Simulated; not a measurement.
**GdCo2B2: parallel and opposed starts**

Does GdCo2B2 prefer parallel or opposed moments?

Main program and level: unnamed code; LDA with U = 6 eV on Gd f; plane-wave spin-polarised DFT, collinear, default PAW files, self-consistent single point.

The database entry behind the starting cell has ideal inner coordinates that were not refined, so it need not match the best structure at ambient conditions.

### 1. Starting point

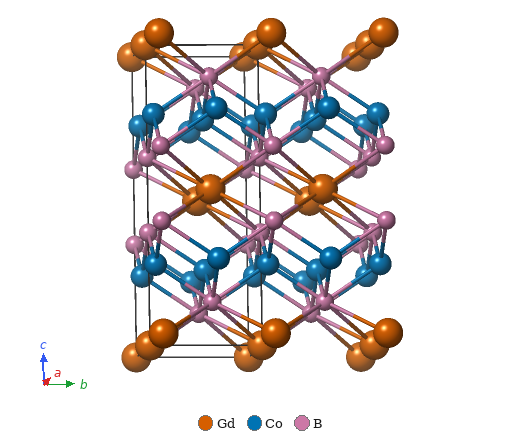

The starting structure, seen slightly off an axis (gadolinium orange, cobalt blue, boron pink). 2×2×1 cells are drawn. This picture shows the conventional cell, with its axes. Some periodic images of atoms are drawn too.

### 2. Run 1 (ferro +++)

The first start has every moment pointing the same way.

File input.yaml:

```yaml
crystal:
  lattice:
    - [-1.7865, 1.7865, 4.77]
    - [1.7865, -1.7865, 4.77]
    - [1.7865, 1.7865, -4.77]
  atoms:
    - { symbol: Gd, position: [0.0, 0.0, 0.0], spin: 7.0 }
    - { symbol: Co, position: [0.75, 0.25, 0.5], spin: 2.0 }
    - { symbol: Co, position: [0.25, 0.75, 0.5], spin: 2.0 }
    - { symbol: B, position: [0.375, 0.375, 0.0] }
    - { symbol: B, position: [0.625, 0.625, 0.0] }
magnetization:
  spin_polarized: true
kpoints:
  mp_grid: { grid: [16, 16, 16] }
hamiltonian:
  xc: lda
  hubbard:
    sites: [{ species: Gd, l: f, u_eff: 6.0 }]
    projectors: ortho-atomic
scf:
  occupations: { method: fermi_dirac, width: 0.1 }
  lower_state_search: "off"
checkpoint:
  write: ground.run
  compress: false
  write_wavefunctions: false
  write_every: 100000
```

Launch:

```console
$ dft run input.yaml --threads 4 --pin off --max-ram 8192MiB --backend cpu --events-out ev --progress --plain --runs-dir out
```

Numbers of over 12 decimals in the logs are rounded to 6 here.

What it wrote:

```text
basis.fft_grid_basis auto: the FFT boxes are laid along the combinations [[1, 0, 1], [0, 1, 1], [0, 0, 1]] of the cell's own vectors, 3.573, 3.573 and 5.398 Å long. The dense box has 24×24×40 points. Along the cell's own vectors, as sized, it would have 40×40×40, 2.78 times as many. Of the 16 symmetry operations that the crystal satisfies within crystal.symmetry.tolerance (time reversal apart; of a slab, those that k [...]
Engine: dft, aarch64-unknown-linux-gnu
Pseudopotentials: kind: paw
Pseudopotential: Gd, paw, valence charge 18, recommended cutoff 420 eV (normal), Gd.paw
Pseudopotential: Co, paw, valence charge 17, recommended cutoff 420 eV (normal), Co.paw
Pseudopotential: B, paw, valence charge 3, recommended cutoff 420 eV (normal), B.paw
Functional definition: SPW92
  exchange = slater_x
  correlation = pw_c
Crystal: 5 atoms, lattice volume = 60.895 Å³
Basis set: ecut = 420 eV, 1159 PW (Γ), FFT grids on a1+a3, a2+a3, a3
Bands: 42, of which v1, the nominal top of the filled ones, is band 29 counted from 1 (28 counted from 0)
Symmetry: 16 space group operations
Space group: I4/mmm (ITA 139), of the structure as read, at distance tolerance 3.9e-5 Å
Magnetic group: BNS 139.531 (UNI 1191), of the structure as read, at distance tolerance 3.9e-5 Å
k-points: 349 of 4096
Non-local potential: Gd, projectors of the file, l = 0: 3, l = 1: 2, l = 2: 2, l = 3: 3
Non-local potential: Co, projectors of the file, l = 0: 3, l = 1: 2, l = 2: 3, l = 3: 1
Non-local potential: B, projectors of the file, l = 0: 2, l = 1: 2, l = 2: 1
PAW form: soft (Blöchl's): semilocal exchange-correlation on the pseudo side does not see the compensation charge
PAW frozen core: Gd, regenerated for the run's functional, and the local potential with it (the file was generated under x = pbe(κ = 0.804, μ = 0.219515), c = pbe(β = 0.066725))
PAW frozen core: Co, regenerated for the run's functional, and the local potential with it (the file was generated under x = pbe(κ = 0.804, μ = 0.219515), c = pbe(β = 0.066725))
PAW frozen core: B, regenerated for the run's functional, and the local potential with it (the file was generated under x = pbe(κ = 0.804, μ = 0.219515), c = pbe(β = 0.066725))
PAW one-centre angular grid: Gd, 590 points (default); XC on 64 Gauss nodes
PAW one-centre angular grid: Co, 590 points (default); XC on 64 Gauss nodes
PAW one-centre angular grid: B, 110 points (default); XC on 64 Gauss nodes
Initial density: superposition of atomic densities (chi_scale 0.1, normalization cell, long waves kept (reshape's long-wave potential 0.00 eV rms))
Starting moments: Σ|m| = 11 μB on 3 of 5 sites
Initial wavefunctions: pseudopotential atomic-orbital guess
Functional: x = slater, c = lda
SCF iter   1: F=—  HF=-19554.095884 eV  |F-HF|=—  |Δ(HF+E_count)|=         —  Δρ=2.53e-1 (↑2.53e-1 ↓2.45e-1)  dr2=4.23e1  dr2_m=2.22e1  M=10.120 μB ∫|m|=10.461 μB  β_m=0.30  ethr=3.10e-3  ⟨swp⟩=5.7  Hψ=105163  notcnv=0  defer=105
preconditioner: auto → Kerker (q_TF=auto, 2.706 Å⁻¹)  [metal: Δε(μ)=0.001 eV  Ē_g=10.034 eV  σ=0.100 eV  W_gap=0.00  n_scr=24 (ndim 8)  ℏωp=30.1 eV  f_vac=0.000  D(μ)=4.51/eV (n_scr^D=44)]
spin=Collinear: Kerker preconditioning applied to the charge; magnetization (m = ρ↑ − ρ↓) channel mixes plain (no charge-response kernel on spin).
SCF iter   2: F=—  HF=-19553.052210 eV  |F-HF|=—  |Δ(HF+E_count)|=    1.04e0  Δρ=2.37e-1 (↑1.32e-1 ↓2.37e-1)  dr2=1.52e1  dr2_m=1.60e1  M=8.242 μB ∫|m|=8.559 μB  β_m=0.30  ethr=3.10e-3  ⟨swp⟩=3.0  Hψ=72636  notcnv=0  defer=1040
SCF iter   3: F=—  HF=-19552.829648 eV  |F-HF|=—  |Δ(HF+E_count)|=   2.23e-1  Δρ=1.18e-1 (↑1.14e-1 ↓1.18e-1)  dr2=6.80e-1  dr2_m=7.29e0  M=8.556 μB ∫|m|=8.915 μB  β_m=0.30  ethr=3.10e-3  ⟨swp⟩=3.1  Hψ=60909  notcnv=0  defer=2077
SCF iter   4: F=—  HF=-19553.368517 eV  |F-HF|=—  |Δ(HF+E_count)|=   5.39e-1  Δρ=1.16e-1 (↑7.91e-2 ↓1.16e-1)  dr2=2.21e0  dr2_m=4.96e0  M=8.067 μB ∫|m|=8.410 μB  β_m=0.30  ethr=1.17e-3  ⟨swp⟩=2.2  Hψ=52312  notcnv=0  defer=2066
SCF iter   5: F=—  HF=-19553.567079 eV  |F-HF|=—  |Δ(HF+E_count)|=   1.99e-1  Δρ=7.26e-2 (↑6.51e-2 ↓7.26e-2)  dr2=1.93e-1  dr2_m=2.63e0  M=8.042 μB ∫|m|=8.364 μB  β_m=0.30  ethr=1.17e-3  ⟨swp⟩=2.6  Hψ=42005  notcnv=0  defer=2070
SCF iter   6: F=—  HF=-19553.662714 eV  |F-HF|=—  |Δ(HF+E_count)|=   9.56e-2  Δρ=5.43e-2 (↑5.43e-2 ↓4.69e-2)  dr2=4.13e-2  dr2_m=1.42e0  M=8.003 μB ∫|m|=8.303 μB  β_m=0.30  ethr=3.33e-4  ⟨swp⟩=2.7  Hψ=53033  notcnv=0  defer=2057
SCF iter   7: F=—  HF=-19553.761340 eV  |F-HF|=—  |Δ(HF+E_count)|=   9.86e-2  Δρ=4.32e-2 (↑4.32e-2 ↓3.65e-2)  dr2=2.54e-2  dr2_m=8.84e-1  M=7.882 μB ∫|m|=8.162 μB  β_m=0.30  ethr=7.12e-5  ⟨swp⟩=2.1  Hψ=46042  notcnv=0  defer=1990
SCF iter   8: F=—  HF=-19553.826278 eV  |F-HF|=—  |Δ(HF+E_count)|=   6.49e-2  Δρ=3.56e-2 (↑3.56e-2 ↓2.79e-2)  dr2=4.02e-2  dr2_m=5.59e-1  M=7.790 μB ∫|m|=8.051 μB  β_m=0.30  ethr=4.38e-5  ⟨swp⟩=2.0  Hψ=46012  notcnv=0  defer=1990
Mixer restart at iter 8: flushing history
spin-set hold released at iteration 8 (site moments contracting): the magnetisation degrees of freedom join the quasi-Newton model from the next iteration; the mixer history was flushed
SCF iter   9: F=—  HF=-19553.860051 eV  |F-HF|=—  |Δ(HF+E_count)|=   3.38e-2  Δρ=2.87e-2 (↑2.51e-2 ↓2.87e-2)  dr2=1.41e-2  dr2_m=4.03e-1  M=7.674 μB ∫|m|=7.914 μB  β_m=0.65  ethr=4.38e-5  ⟨swp⟩=1.5  Hψ=36146  notcnv=0  defer=1992
[...]
SCF iter  12: F=—  HF=-19553.943737 eV  |F-HF|=—  |Δ(HF+E_count)|=   3.69e-2  Δρ=3.73e-3 (↑3.73e-3 ↓1.16e-3)  dr2=3.22e-3  dr2_m=3.29e-3  M=7.187 μB ∫|m|=7.274 μB  β_m=0.71  ethr=2.44e-5  ⟨swp⟩=2.0  Hψ=51083  notcnv=0  defer=1887
SCF iter  13: F=—  HF=-19553.945402 eV  |F-HF|=—  |Δ(HF+E_count)|=   1.67e-3  Δρ=2.16e-3 (↑2.16e-3 ↓1.64e-3)  dr2=7.59e-3  dr2_m=9.54e-5  M=7.126 μB ∫|m|=7.323 μB  β_m=0.82  ethr=5.56e-6  ⟨swp⟩=2.2  Hψ=40752  notcnv=0  defer=1885
SCF iter  14: F=—  HF=-19553.945037 eV  |F-HF|=—  |Δ(HF+E_count)|=   3.65e-4  Δρ=7.55e-4 (↑2.87e-4 ↓7.55e-4)  dr2=6.21e-4  dr2_m=5.22e-5  M=7.110 μB ∫|m|=7.349 μB  β_m=0.69  ethr=5.56e-6  ⟨swp⟩=1.5  Hψ=30815  notcnv=0  defer=1885
SCF iter  15: F=—  HF=-19553.944982 eV  |F-HF|=—  |Δ(HF+E_count)|=   5.52e-5  Δρ=3.11e-4 (↑3.11e-4 ↓7.15e-5)  dr2=4.06e-5  dr2_m=1.31e-5  M=7.114 μB ∫|m|=7.343 μB  β_m=0.84  ethr=1.07e-6  ⟨swp⟩=1.7  Hψ=33860  notcnv=0  defer=1885
SCF iter  16: F=—  HF=-19553.944993 eV  |F-HF|=—  |Δ(HF+E_count)|=   1.06e-5  Δρ=1.34e-4 (↑1.98e-5 ↓1.34e-4)  dr2=8.61e-6  dr2_m=2.14e-6  M=7.120 μB ∫|m|=7.335 μB  β_m=0.90  ethr=7.00e-8  ⟨swp⟩=2.0  Hψ=38692  notcnv=0  defer=1885
SCF iter  17: F=—  HF=-19553.944993 eV  |F-HF|=—  |Δ(HF+E_count)|=   9.87e-8  Δρ=5.56e-5 (↑5.56e-5 ↓1.73e-5)  dr2=2.24e-6  dr2_m=2.57e-7  M=7.119 μB ∫|m|=7.337 μB  β_m=0.76  ethr=1.48e-8  ⟨swp⟩=2.2  Hψ=41923  notcnv=0  defer=1885
SCF iter  18: F=—  HF=-19553.944992 eV  |F-HF|=—  |Δ(HF+E_count)|=   8.00e-8  Δρ=1.90e-5 (↑1.90e-5 ↓1.75e-5)  dr2=7.03e-7  dr2_m=2.10e-9  M=7.118 μB ∫|m|=7.337 μB  β_m=0.80  ethr=3.87e-9  ⟨swp⟩=1.3  Hψ=28024  notcnv=0  defer=1885
iter 19 met the thresholds in force, and the SCF goes on: an eigenvalue changes by 0.60 meV, over its tolerance of 0.50 meV (output.eigenvalues, Limitations)
SCF iter  19: F=-19553.944992 eV  HF=-19553.944992 eV  |F-HF|=1.93e-8  |Δ(HF+E_count)|=   4.44e-8  Δρ=4.24e-6 (↑2.44e-6 ↓4.24e-6)  dr2=2.07e-8  dr2_m=6.63e-10  M=7.118 μB ∫|m|=7.337 μB  β_m=0.84  ethr=1.72e-10  ⟨swp⟩=2.0  Hψ=76899  notcnv=0
SCF iter  20: F=-19553.944992 eV  HF=-19553.944992 eV  |F-HF|=1.05e-9  |Δ(HF+E_count)|=   2.04e-9  Δρ=1.05e-6 (↑1.05e-6 ↓3.96e-7)  dr2=1.30e-9  dr2_m=8.69e-11  M=7.118 μB ∫|m|=7.337 μB  ethr=3.57e-11  ⟨swp⟩=1.4  Hψ=63920  notcnv=0
SCF 1 converged in 20 iterations: F = -19553.944992 eV  dr2 = 1.30e-9
  greatest PAW one-centre occupation: 1.001 electrons in one spin orbital (limit 2), on the Co atom at site 2 (counted from 0), in its partial waves of l = 1
SCF converged after 20 iterations
an eigenvalue changed by more than its tolerance at an iteration that met the thresholds in force, so the SCF went on 1 time: the last check found none over its tolerance
Magnetization: 7.1184 μB (32.5592 up, 25.4408 down)
Absolute magnetization: 7.3376 μB (∫|ρ↑−ρ↓|, with the PAW one-centre terms)
Spin contamination: 0.1299 ħ² per cell (⟨S²⟩ above its minimum at these occupations)
Per-site moments (μB) at R_I (Å): [(7.022641, 1.152435), (-0.047440, 0.886025), (-0.047440, 0.886025), (-0.00339016, 0.886025), (-0.00339016, 0.886025)]
Free energy (F): -19553.944992 eV
Harris-Foulkes:  -19553.944992 eV  (|F-HF|=1.05e-9)
Internal energy: -19553.844250 eV  (E = F + TS)
E sigma→0 (E₀):  -19553.894621 eV
Entropy (-TS):   -0.100742 eV (-20.148 meV/atom)
Fermi energy:    15.077764 eV
--- Per-component energies (eV) ---
  E_band       = -528.068226
  E_kinetic    = 1408.158939
  E_local      = -8986.335153  (includes V_loc(G=0)·N_el)
  E_nonlocal   = 1228.118084
  E_hartree    = 3834.254868
  E_xc         = -612.531652
  E_vxc        = -740.441726  (∫ρ·V_xc dr)
  E_hubbard    = 0.141630  (on-site DFT+U / exact-exchange correction)
  E_vhub       = -20.806219  (the Hubbard potential's part of the band-sum identity)
  E_paw        = -9289.843732  (= ΣΔE_a)
  E_vpaw       = -1085.275591  (= ΣTr[D̂ρ^β])
  E_aug_tail   = 0.000006  (compensation charges beyond the density's cutoff)
  E_ewald      = -7138.014442
  E_core_change = 2.207203  (= ΣΔE_core)
  E_smearing   = -0.100742  (= −TS)
  E_closure    = 0.000000  (closes the sum)
  Σ components = -19553.944992   (vs F -19553.944992, Δ=0.00e0)
Occupation matrices written to <dir>
```

Elapsed: 40 s, on 4 threads of Arm Neoverse V2, shared host; peak memory 1.6 GiB.

The column dr2 measures how far the density is from self-consistency, as an energy; F and HF (Harris–Foulkes) agree once it is small.

Site moment by atom:

```
atom  site moment (μB)
 Gd1              7.02
 Co2             -0.05
 Co3             -0.05
  B4              0.00
  B5              0.00
```

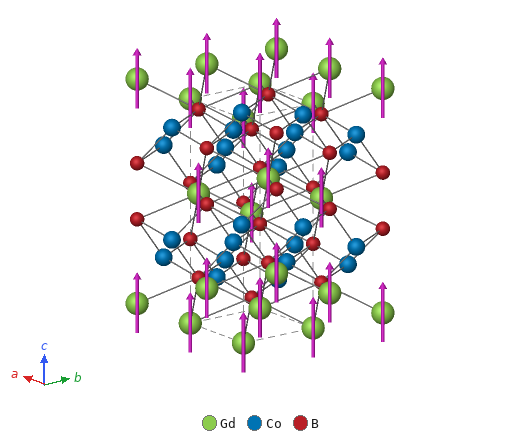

Site moment as arrows, the longest 7.02 μB. Up and down stand for the sign. Arrows give size and sign along the axis of quantisation, drawn up and down the page. 2×2×1 conventional cells are drawn. Some periodic images of atoms are drawn too.

The run ends ferromagnetic, with moments up to 7.02 μB; some typed moments fell under 0.15 μB.

### 3. Start 2: ferri ++−

Opposed moments come next; the k mesh has the same density, so that energies compare.

Changes to input.yaml since step 2:

```diff
@@ -8,3 +8,3 @@
     - { symbol: Co, position: [0.75, 0.25, 0.5], spin: 2.0 }
-    - { symbol: Co, position: [0.25, 0.75, 0.5], spin: 2.0 }
+    - { symbol: Co, position: [0.25, 0.75, 0.5], spin: -2.0 }
     - { symbol: B, position: [0.375, 0.375, 0.0] }
```

What it wrote:

```text
[...]
Crystal: 5 atoms, lattice volume = 60.895 Å³
Basis set: ecut = 420 eV, 1159 PW (Γ), FFT grids on a1+a3, a2+a3, a3
Bands: 42, of which v1, the nominal top of the filled ones, is band 29 counted from 1 (28 counted from 0)
Symmetry: 8 space group operations
[...]
k-points: 349 of 4096 (time reversal used)
[...]
Starting moments: Σ|m| = 11 μB on 3 of 5 sites
[...]
SCF iter   1: F=—  HF=-19554.153957 eV  |F-HF|=—  |Δ(HF+E_count)|=         —  Δρ=2.61e-1 (↑2.29e-1 ↓2.61e-1)  dr2=3.84e1  dr2_m=2.22e1  M=7.513 μB ∫|m|=10.380 μB  β_m=0.30  ethr=3.10e-3  ⟨swp⟩=5.8  Hψ=103702  notcnv=0  defer=222
[...]
SCF iter  20: F=-19553.944992 eV  HF=-19553.944992 eV  |F-HF|=7.24e-9  |Δ(HF+E_count)|=   5.55e-8  Δρ=5.81e-6 (↑5.81e-6 ↓3.07e-6)  dr2=6.85e-9  dr2_m=9.61e-9  M=7.118 μB ∫|m|=7.337 μB  ethr=1.72e-10  ⟨swp⟩=2.2  Hψ=75269  notcnv=0
SCF 1 converged in 20 iterations: F = -19553.944992 eV  dr2 = 6.85e-9
[...]
SCF converged after 20 iterations
Magnetization: 7.1185 μB (32.5592 up, 25.4408 down)
Absolute magnetization: 7.3374 μB (∫|ρ↑−ρ↓|, with the PAW one-centre terms)
[...]
Per-site moments (μB) at R_I (Å): [(7.022635, 1.152435), (-0.047389, 0.886025), (-0.047355, 0.886025), (-0.00340019, 0.886025), (-0.00340019, 0.886025)]
Free energy (F): -19553.944992 eV
[...]
Internal energy: -19553.844249 eV  (E = F + TS)
E sigma→0 (E₀):  -19553.894621 eV
Entropy (-TS):   -0.100743 eV (-20.149 meV/atom)
Fermi energy:    15.077768 eV
[...]
Occupation matrices written to <dir>
```

Run time: 71 s. Hardware: 4 threads; peak memory 1.6 GiB; 4.6 min of CPU time.

Site moment by atom:

```
atom  site moment (μB)
 Gd1              7.02
 Co2             -0.05
 Co3             -0.05
  B4              0.00
  B5              0.00
```

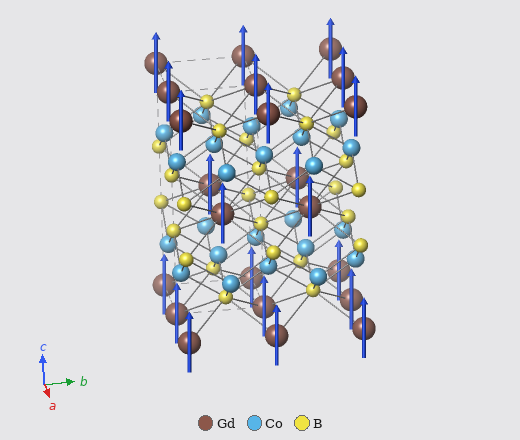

Site moment as arrows, the longest 7.02 μB. Up and down stand for the sign. Arrows give size and sign along the axis of quantisation, drawn up and down the page. 2×2×1 conventional cells are drawn. Some periodic images of atoms are drawn too.

The run ends ferromagnetic, with moments up to 7.02 μB; some typed moments fell under 0.15 μB.

### 4. Start 3: antiferro q=(1/2,1/2,1/2) +−+−+−

Wavevectors q are in fractions of the reciprocal vectors of the first cell as typed.

The cell is doubled to 10 atoms to hold this order.

input.yaml, the sections that differ from step 3:

```yaml
crystal:
  lattice:
    - [-3.573, 3.573, 9.54]
    - [0.0, 0.0, 9.54]
    - [0.0, 3.573, 0.0]
  atoms:
    - { symbol: Gd, position: [0.0, 0.0, 0.0], spin: 7.0 }
    - { symbol: Gd, position: [0.5, 0.0, 0.0], spin: -7.0 }
    - { symbol: Co, position: [0.0, 0.25, 0.5], spin: 2.0 }
    - { symbol: Co, position: [0.5, 0.25, 0.5], spin: -2.0 }
    - { symbol: Co, position: [0.5, 0.75, 0.5], spin: 2.0 }
    - { symbol: Co, position: [0.0, 0.75, 0.5], spin: -2.0 }
    - { symbol: B, position: [0.0, 0.375, 0.0] }
    - { symbol: B, position: [0.5, 0.375, 0.0] }
    - { symbol: B, position: [0.0, 0.625, 0.0] }
    - { symbol: B, position: [0.5, 0.625, 0.0] }
kpoints:
  mp_grid: { grid: [8, 16, 16] }
# magnetization, hamiltonian, scf, checkpoint: as in step 3
```

What it wrote:

```text
[...]
Crystal: 10 atoms, lattice volume = 121.791 Å³
Basis set: ecut = 420 eV, 2355 PW (Γ), FFT grids on a1−a2−a3, a2, a3
Bands: 83, of which v1, the nominal top of the filled ones, is band 58 counted from 1 (57 counted from 0)
Symmetry: 8 space group operations
[...]
k-points: 205 of 2048 (time reversal used)
[...]
Free energy (F): -39107.875586 eV
[...]
Internal energy: -39107.672753 eV  (E = F + TS)
E sigma→0 (E₀):  -39107.774169 eV
Entropy (-TS):   -0.202833 eV (-20.283 meV/atom)
Fermi energy:    15.082135 eV
[...]
Occupation matrices written to <dir>
[key lines of the parts left out:]
SCF converged after 19 iterations
Magnetization: 0.0000 μB (58.0000 up, 58.0000 down)
```

Wall time 99 s (4 threads); peak memory 2.9 GiB; 6.5 min of CPU time.

Site moment by atom:

```
atom  site moment (μB)
 Gd1              7.00
 Gd2             -7.00
 Co3              0.00
 Co4              0.00
 Co5              0.00
 Co6              0.00
  B7              0.01
  B8             -0.01
  B9              0.01
 B10             -0.01
```

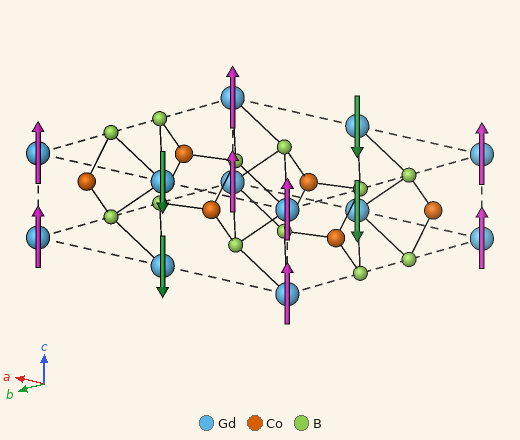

Site moment as arrows, the longest 7.00 μB. Up and down stand for the sign. Arrows give size and sign along the axis of quantisation, drawn up and down the page. The two directions have two colours. Bonds to atoms that aren't drawn are left out. Some periodic images of atoms are drawn too.

The run ends antiferromagnetic, with moments up to 7.00 μB; some typed moments fell under 0.15 μB, 1.44 meV an atom above the first run in free energy.

[end of part 1 of 2]

[Logs and program files are shortened in this print: banners, set-up blocks, solver, clock and traceback lines can be left out without a mark of their own.]

[Logs are printed without paths, hosts, clocks, repeated set-up lines and the standing remarks that a program may print on its own settings, such as how far it seeks lower states.]

[Hosts, paths, dates, database ids (printed as entryN), source tags and the programs' standing remarks are cut or masked in the printed files.]

[Where a cell is said to come from a database of computed structures, the database is the Materials Project.]
